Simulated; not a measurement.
# Atoms in PtTe

PtTe, trigonal, space group R3̄m (No. 166), a = 3.929 Å and c = 19.776 Å. The picture shows the structure after relaxing cell and atoms with LDA.

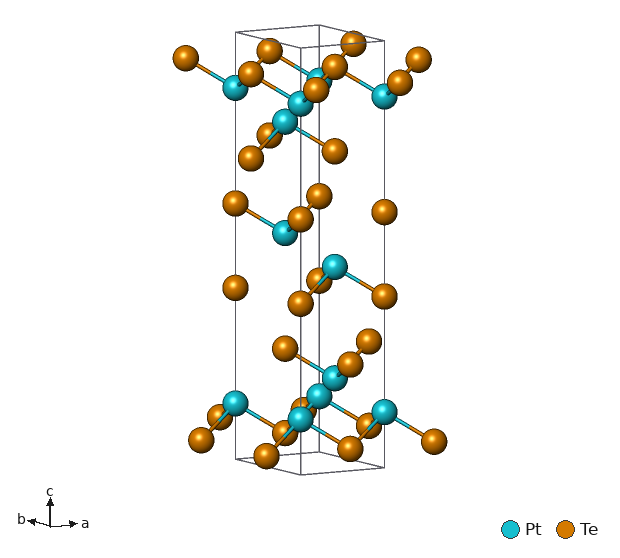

The frame is the conventional cell. Atoms beyond the cell are drawn where they complete the neighbours of those inside.

**How many Te atoms surround each Pt, and how far away?** Three Te, 2.58 Å away.

**And seen from Te: to which atoms is it bound?** To three Pt.

**Which formula do these two numbers give?** Each Pt has 3 bonds to Te and each Te has 3 to Pt, so there is 3/3 = 1 Te for each Pt: PtTe.

Run time: 5.9 min on 4 threads of Arm Neoverse N1, shared host (cell relaxation, LDA, spin-orbit, TePt, 4 atoms, k-mesh 9×9×9, cutoff 420 eV).
